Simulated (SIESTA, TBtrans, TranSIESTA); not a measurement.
# Transport through point contact of two Ir(111) tips, apexes (Ir and Ir) 3.09 Å apart as built, 3 x 3 cell (relaxed at zero bias, lead layers held), part 4 of 4

The experiment to be met: low-temperature conductance histograms of Rh, Pd, Ir and Pt show a single peak, centred between 1.5 and 2.5 G0, taken as a one-atom contact (Quantum properties of atomic-sized conductors (review, 2002), arXiv cond-mat/0208239). Aim: how much does the transmission of point contact of two Ir(111) tips, apexes (Ir and Ir) 3.09 Å apart as built, 3 x 3 cell (relaxed at zero bias, lead layers held) hang on the level of theory, and what does each level cost? The current runs along the third cell vector; the first and last atoms are layers of the leads.

SIESTA 5.4.2, TBtrans 5.4.2 and TranSIESTA 5.4.2; PBE, numerical atomic orbitals (SZP), PseudoDojo norm-conserving files converted to PSML; other levels are named step by step (the session's first sound run).

So far, conductance (G₀): step 5 (T(E) at 0 V, case PBE, SZP, periodic) 0.699; step 7 (case basis SZ) 0.0187; step 9 (case basis DZP) 0.722; step 11 (LDA PseudoDojo norm-conserving, case functional LDA) 0.707; step 12 (case transverse k mesh 1×1) 0.924.

### Step 14. T(E) at 0 V

This step: PBE, numerical atomic orbitals (SZP), PseudoDojo norm-conserving files converted to PSML; open system by non-equilibrium Green functions (TBtrans 5.4.2).

The input, TBT.fdf:

```
TS.Voltage 0 eV
%block TBT.k
  4 0 0 0.0
  0 4 0 0.0
  0 0 1 0.0
%endblock TBT.k
%block TBT.Contour.line
  from -1.02 eV to 1.02 eV
  delta 0.04 eV
  method mid-rule
%endblock TBT.Contour.line
TBT.T.Bulk true
TBT.DOS.Gf true
TBT.T.Eig 5
TBT.Elecs.Eta 0.0001 eV
%include DEV.fdf
```

Launch:

```bash
$ OMP_NUM_THREADS=1 mpirun -n 8 tbtrans TBT.fdf > open.tbt0.out
```

Log:

```text
[set-up: chosen lines alone; mixer, timer, moment and ruler lines and repeats of a warning are left out throughout]
                           *  WELCOME TO TBtrans  *
reinit: Reading from file TBT.fdf
reinit: System Label: DEV
tbt: Number of transport k-points = 10
tbt: Electronic temperature (reference)             =  300.0000 K
tbt: No applied bias
tbt:           >> Electrodes <<
tbt: >> Left
tbt:   Chemical shift                               =    0.000000 eV
tbt:   Electronic temperature                       =  300.000000 K
tbt:   Electrode self-energy imaginary Eta          =  0.1000E-03 eV
tbt: >> Right
tbt:   Chemical shift                               =    0.000000 eV
tbt:   Electronic temperature                       =  300.000000 K
tbt:   Electrode self-energy imaginary Eta          =  0.1000E-03 eV
ts:              >> TBtrans contour <<
 Left principal cell is perfect!
 Right principal cell is perfect!
Region (17): [A]-device
  [ 28 -- 44 ]
  [ 1 -- 27 ]
  [ 28 -- 32 ]
  [ 45 -- 71 ]
  [ 32 -- 44 ]
Region (2): [TRI] device region
tbt: [memory] sum of electrode and sparse: 36.561 MB
tbt: Estimated file size of DEV.TBT.nc: 1.822 MB
[...]
Currents (ensure entire Fermi function window):
Left -> Right, V [V] / I [A]:  0.00000     V /  0.00000     A
Left -> Right, V [V] / P [W]:  0.00000     V /  0.00000     W
```

The job ended after 4.6 min (8 MPI ranks of Arm Neoverse V2, shared host; peak memory 0.88 GiB).

The run finished with changed settings (negf = true); it serves as a test.

The cycle met its tolerances with 12 electrons missing, so this case is not a sound solution and its transmission is not used. The charge balance is the check that shows it.

Side by side:

```
                       quantity  this run  sound run  difference
transmission at the Fermi level   0.18964    0.68588      -0.496
               conductance (G₀)   0.16422    0.69886      -0.535
```

One result that differs is the conductance, 0.164 G₀ against 0.699 G₀.

### Step 15. Levels compared

This step: transmission of one junction over levels of basis, functional and code, with cost (SIESTA post-processed).

The levels are set side by side. They share one geometry, unless a row names other leads, so they differ by the settings that each row names.

Times from shared hosts; unsound rungs are left out. Ladder, by row:

```
                level  program  T at E_F, sum over listed spins  conductance (G0)  r.m.s. of T(E) from the first row  core-minutes, all zero-bias steps
   PBE, SZP, periodic  TBtrans                           0.6859            0.6989                                  0                              100.8
             basis SZ  TBtrans                           0.0208           0.01868                             0.8628                              47.57
            basis DZP  TBtrans                           0.7159            0.7221                             0.1134                              321.2
       functional LDA  TBtrans                           0.6941            0.7069                            0.07574                              98.71
transverse k mesh 1×1  TBtrans                           0.9091             0.924                             0.2463                              66.98
```

1e-10 stands for smaller values and for energies where a level's lead has no channel. Transmission against energy, zero at the Fermi level:

```
energy (eV)  PBE, SZP, periodic  basis SZ  basis DZP  functional LDA  transverse k mesh 1×1
     -1.000               0.187    0.0779      0.159           0.183                0.00428
     -0.800               0.235    0.0337      0.221           0.234                0.00969
     -0.600               0.219    0.0185      0.188           0.223                  0.273
     -0.400               0.469    0.0154      0.433           0.510                  0.731
     -0.200               0.833    0.0132      0.785           0.826                  0.794
     -0.160               0.853    0.0133      0.807           0.849                  0.898
      0.000               0.686    0.0208      0.716           0.694                  0.909
      0.200               0.906    0.0494      0.907           0.934                  0.973
      0.360               0.973     0.110       1.05           0.990                  0.967
      0.400                1.02     0.105       1.11            1.04                  0.991
      0.600                1.62    0.0292       1.59            1.67                   2.16
      0.640                1.75    0.0276       1.49            1.69                   2.74
      0.800                1.20    0.0140       1.07            1.08                   1.12
      1.000                1.04    0.0124       1.03            1.03                  0.980
```

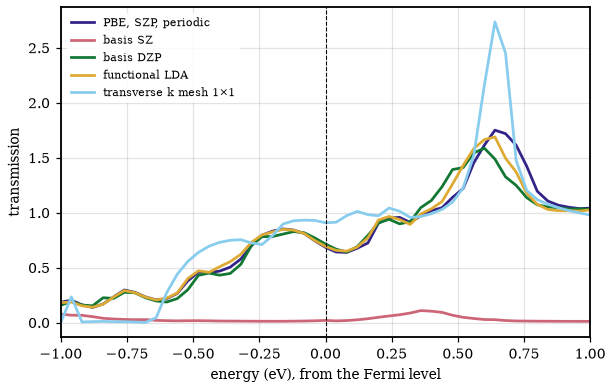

Transmission, plotted against energy.

### Step 16. Results

| Quantity | Value |
| --- | --- |
| conductance, PBE, SZP, periodic | 0.699 G₀ |
| conductance, basis SZ | 0.0187 G₀ |
| conductance, basis DZP | 0.722 G₀ |
| conductance, functional LDA | 0.707 G₀ |
| conductance, transverse k mesh 1×1 | 0.924 G₀ |
| largest force component left on a free atom in the relaxation shown, at its settings | 0.0449 eV/Å |

**Reading.** With T(E) at one k-point, a test of sampling and no level, the conductance is 0.924 G0. The conductance is 0.722 G0 by basis DZP and spans 0.0187 (basis SZ) to 0.722 G0 (basis DZP) over the 4 levels of the ladder counted here; side tests aren't counted. So the choice decides the result. Against the experiment, the case PBE, SZP, periodic gives 0.699 G0, which is lower; 0 of the 5 cases fall between 1.5 and 2.5 G0. A histogram averages over many geometries, of which this is one. Among rungs that give a conductance the cost spans 48 to 321 core-minutes on shared hosts, where costs within about 30 % count as alike and the number of cycles enters too; among the ladder's rungs the cheapest within 10 % of the conductance by PBE, SZP, periodic is functional LDA or PBE, SZP, periodic, a match at the Fermi level that need not hold over the whole curve. The lower face lies in the electrode layer itself, so the junction's own Hamiltonian is kept there and the leads enter by their self-energies alone. In the case basis SZ T(E) doesn't run one way near the Fermi level; it lies from 0.015 to 0.021 within 0.08 eV. T(E) is not on one transverse mesh throughout (4×4 and 1×1), so differences between cases hold the meshes' errors too. After the relaxation the apexes stand 3.81 Å apart. Spin-orbit coupling is left out. Of the session's 20 records, 6 are not shown: repeated electrode runs and relaxations, cycles of the same form as earlier ones, some side tests of settings, or summaries that rest on unsound runs.

[Logs are printed without paths, hosts, clocks, repeated set-up lines and the standing remarks that a program may print on its own settings, such as how far it seeks lower states.]

[Hosts, paths, dates, database ids (printed as entryN), source tags and the programs' standing remarks are cut or masked in the printed files.]

[The hand estimate by Mott's formula is printed only where it lies within 25 % of the full integral.]
